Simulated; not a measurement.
# Angle-resolved view of monolayer GaS, part 3 of 3

Aim: the bands that angle-resolved photoemission would see on monolayer GaS, and the vacuum level.

DFT, PBEsol, plane-wave PAW, default files, scalar-relativistic (the session's first sound run).

So far, gap on the k-mesh (eV): step 2 (the crystal that the slab is cut from) 1.46.

### Step 5. With spin–orbit coupling

This step: DFT, PBEsol, plane-wave PAW, default files, with spin-orbit coupling.

Spin–orbit coupling splits and shifts levels of heavy atoms, so the bands are solved again with spinors.

Contents of input.yaml:

```yaml
crystal:
  lattice:
    - [3.5850000002, 0.0, 0.0]
    - [-1.7925000001, 3.1047010728, 0.0]
    - [0.0, 0.0, 19.65]
  atoms:
    - { symbol: S, position: [0.6666666667, 0.3333333333, 0.6163244512] }
    - { symbol: Ga, position: [0.3333333333, 0.6666666667, 0.5617081184] }
    - { symbol: Ga, position: [0.3333333333, 0.6666666667, 0.4382918816] }
    - { symbol: S, position: [0.6666666667, 0.3333333333, 0.3836755488] }
kpoints:
  mp_grid: { grid: [12, 12, 1] }
  band_path:
    path:
      - [0.3333333333333, 0.3333333333333, 0.0]
      - [0.0, 0.0, 0.0]
      - [0.5, 0.0, 0.0]
      - [0.3333333333333, 0.3333333333333, 0.0]
    npoints: 20
scf:
  occupations: { method: fermi_dirac, width: 0.02 }
  n_extra_bands: 16
hamiltonian:
  xc: pbesol
  pseudopotentials: { kind: paw_fr }
output:
  forces: true
  write_potential: true
  volumetric_format: []
  fatbands: true
magnetization:
  noncollinear: true
  spin_orbit: true
```

Launch:

```
dft run input.yaml --threads 4 --pin off --max-ram 10240MiB --backend cpu --events-out ev --progress --plain --runs-dir out
```

Numbers of over 12 decimals in the logs are rounded to 6 here.

The program printed:

```text
[...]
non-collinear run that drives no moment, with spin-orbit: no starting moment large enough to seed its density (crystal.atoms[].spin), no starting occupations that ask for one, no magnetisation constraint and no magnetic field, so the semilocal B_xc is pinned to zero
Crystal: 4 atoms, lattice volume = 218.711 Å³
Basis set: ecut = 420 eV, 4187 PW (Γ), exchange–correlation on 48×48×270 points (8 copies of the dense FFT grid, shifted against one another)
Bands: 54, of which v1, the nominal top of the filled ones, is band 38 counted from 1 (37 counted from 0)
Symmetry: 12 space group operations + 12 with time reversal
[...]
k-points: 19 of 144 (time reversal used)
Projection manifold: j_resolved (fully-relativistic pseudo-atomic orbitals)
[...]
SCF iter   1: F=—  HF=-9259.434406 eV  |F-HF|=—  |Δ(HF+E_count)|=         —  Δρ=2.53e-2  dr2=1.60e0  dr2_m=0.00e0 (ungated)  ethr=3.10e-3  |M|=0.00e0 ∫|m|=0.00e0 μB  |m|>n=0.0e0 m-floor=0.0e0 τ_xc=0.0e0  β_m=0.30  ⟨swp⟩=8.3  Hψ=5705  notcnv=0  defer=46
[...]
spin=Noncollinear: Resta preconditioning applied to the charge; magnetization (m_x, m_y, m_z) channels mix plain (no charge-response kernel on spin).
SCF iter   2: F=—  HF=-9259.091056 eV  |F-HF|=—  |Δ(HF+E_count)|=   3.43e-1  Δρ=1.65e-2  dr2=5.11e-1  dr2_m=0.00e0 (ungated)  ethr=3.10e-3  |M|=0.00e0 ∫|m|=0.00e0 μB  |m|>n=0.0e0 m-floor=0.0e0 τ_xc=0.0e0  β_m=0.46  ⟨swp⟩=3.0  Hψ=1589  notcnv=0  defer=216
[...]
SCF iter   9: F=-9258.972644 eV  HF=-9258.972644 eV  |F-HF|=5.89e-10  |Δ(HF+E_count)|=   1.49e-7  Δρ=6.23e-7  dr2=8.70e-10  dr2_m=0.00e0 (ungated)  ethr=2.63e-10  |M|=0.00e0 ∫|m|=0.00e0 μB  |m|>n=0.0e0 m-floor=0.0e0 τ_xc=0.0e0  ⟨swp⟩=21.1  Hψ=9664  notcnv=0
SCF 1 converged in 9 iterations: F = -9258.972644 eV  dr2 = 8.70e-10
[...]
SCF converged after 9 iterations
Magnetization: |M| = 0.0000 μB,  M = (+0.0000, +0.0000, +0.0000) μB
Absolute magnetization: 0.0000 μB (∫|m|)
  site 0: m = (+0.0000, +0.0000, +0.0000) μB, |m| = 0.0000 μB  (R = 0.96 Å)
  site 1: m = (+0.0000, +0.0000, +0.0000) μB, |m| = 0.0000 μB  (R = 0.96 Å)
  site 2: m = (+0.0000, +0.0000, +0.0000) μB, |m| = 0.0000 μB  (R = 0.96 Å)
  site 3: m = (+0.0000, +0.0000, +0.0000) μB, |m| = 0.0000 μB  (R = 0.96 Å)
Free energy (F): -9258.972644 eV
[...]
Internal energy: -9258.972644 eV  (E = F + TS)
E sigma→0 (E₀):  -9258.972644 eV
Fermi energy:    -0.356682 eV
[...]
--- Forces (eV/Å), atoms counted from 1 ---
  atom   1  S      0.00000000     0.00000000     0.05047486
  atom   2  Ga     0.00000000    -0.00000000     0.02999995
  atom   3  Ga     0.00000000    -0.00000000    -0.02999995
  atom   4  S      0.00000000     0.00000000    -0.05047486
  max |Σ_I F_I| component: 7.86e-17 eV/Å
--- Band table (eV; the first three rows and the last of 19) ---
  k-point 0: bands = [... 34 lower, -2.3383, -2.3383, -1.6801, -1.6801, 0.9607, 0.9607, 1.9442, 1.9442, ... 12 higher]
  k-point 1: bands = [... 34 lower, -2.4752, -2.4752, -1.6087, -1.6087, 1.3822, 1.3822, 2.3348, 2.3348, ... 12 higher]
  k-point 2: bands = [... 34 lower, -2.7357, -2.7357, -1.5731, -1.5731, 1.9530, 1.9530, 2.1918, 2.1918, ... 12 higher]
  k-point 18: bands = [... 34 lower, -3.1779, -3.1635, -3.0028, -2.9833, 1.0640, 1.0831, 2.3730, 2.3997, ... 12 higher]
```

Run time: 79 s. Hardware: 4 threads of Arm Neoverse V1, shared host; peak memory 1.3 GiB.

This step gave:

```yaml
free_energy: -9258.9726 eV
fermi_energy: -0.3567 eV
gap_on_the_k_mesh: 2.397 eV
gap_on_the_path: 2.395 eV
least_direct_gap_on_the_path: 2.641 eV
valence_top_on_path: 0.0017 eV
ionisation_potential_upper_face: 6.219 eV
ionisation_potential_lower_face: 6.219 eV
```

The electronic bands at the labelled points (eV, zero at the valence-band maximum; v1 is the highest filled band, c1 the lowest empty one):

```
point     v4     v3     v2     v1    c1    c2    c3    c4
    K  -1.61  -1.60  -1.44  -1.42  2.63  2.65  3.94  3.97
    Γ  -0.77  -0.77  -0.11  -0.11  2.53  2.53  3.51  3.51
    M  -1.87  -1.87  -1.27  -1.27  2.40  2.40  2.74  2.74
    K  -1.61  -1.60  -1.44  -1.42  2.63  2.65  3.94  3.97
```

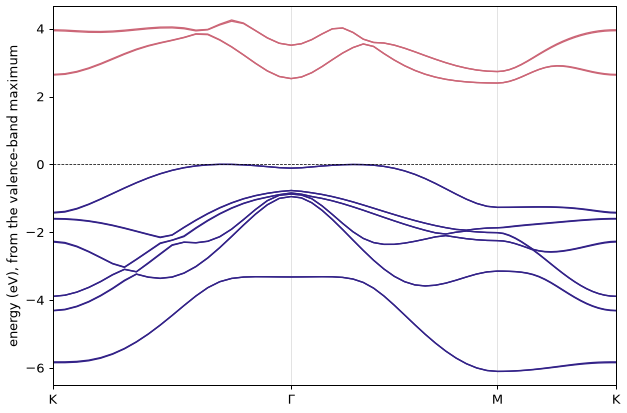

Electronic bands along the path; lines of filled and empty bands in two colours.

Side by side:

| quantity | this run | base run | difference |
| --- | --- | --- | --- |
| ionisation potential, upper face (eV) | 6.2192 | 6.2218 | -0.00260 |
| upper vacuum level less the lowest empty level (Kohn–Sham affinity) (eV) | 3.8221 | 3.8225 | -4.0e-4 |
| gap on the k-mesh (eV) | 2.3971 | 2.3992 | -0.00212 |

The path shows an indirect gap of 2.40 eV (valence top between K and Γ, conduction bottom at M). The least direct gap is 2.64 eV.

### Step 6. Summary of results

```
ionisation potential          : 6.22 eV
electron affinity (Kohn–Sham) : 3.82 eV
```

In words: The valence top of monolayer GaS lies 6.22 eV below the vacuum and the lowest empty level 3.82 eV without spin–orbit coupling (6.22 and 3.82 eV with it). The gap on the path is indirect, from a point between K and Γ to M; with spin–orbit coupling it is indirect, from a point between K and Γ to M, 2.40 eV. The scalar-relativistic gap is 0.94 eV wider than in the crystal as given, the usual direction, since the bands that disperse along the stacking narrow in few sheets; relaxation of the sheet may add to it. At 21.2 eV the valence spectrum has its highest listed peaks within 10.2 eV at 1.3 eV (S 3p), 1.9 eV (S 3p), 2.2 eV (S 3p), 2.9 eV (S 3p) and 3.4 eV (S 3p). At 1486.7 eV the valence spectrum has its highest listed peaks within 13 eV at 1.9 eV (S 3p), 2.2 eV (S 3p), 3.4 eV (mixed, S 3p leading), 5.9 eV (mixed, Ga 4s leading) and 11.7 eV (S 3s), and the deeper Ga 3d line at 14.1 eV is higher still (without the spin–orbit splitting that a measurement shows). The shell named is the one with most of the intensity, cross sections included, not always the one with most states there. In the main run, from 1486.7 eV towards hard X-rays the S 3s share grows by 25 points, as its cross section falls more slowly with photon energy than those of the shells it gains on. With spin-orbit coupling on, the ionisation potential stays within 0.02 eV. The in-plane lattice is the parent's, not this functional's own, and band edges are sensitive to such strain. Semilocal functionals put filled localised shells such as Ga 3d too near the top of the filled states. The affinity uses the Kohn–Sham gap, which is too small, so the true affinity is lower and the true ionisation potential usually higher.

[Logs are printed without paths, hosts, clocks, repeated set-up lines and the standing remarks that a program may print on its own settings, such as how far it seeks lower states.]

[Hosts, paths, dates, database ids (printed as entryN), source tags and the programs' standing remarks are cut or masked in the printed files.]

[Maps of the electrostatic potential energy from the program leave out the sawtooth potential of an applied field or a dipole correction, so their vacuum need not be flat; work functions include it.]
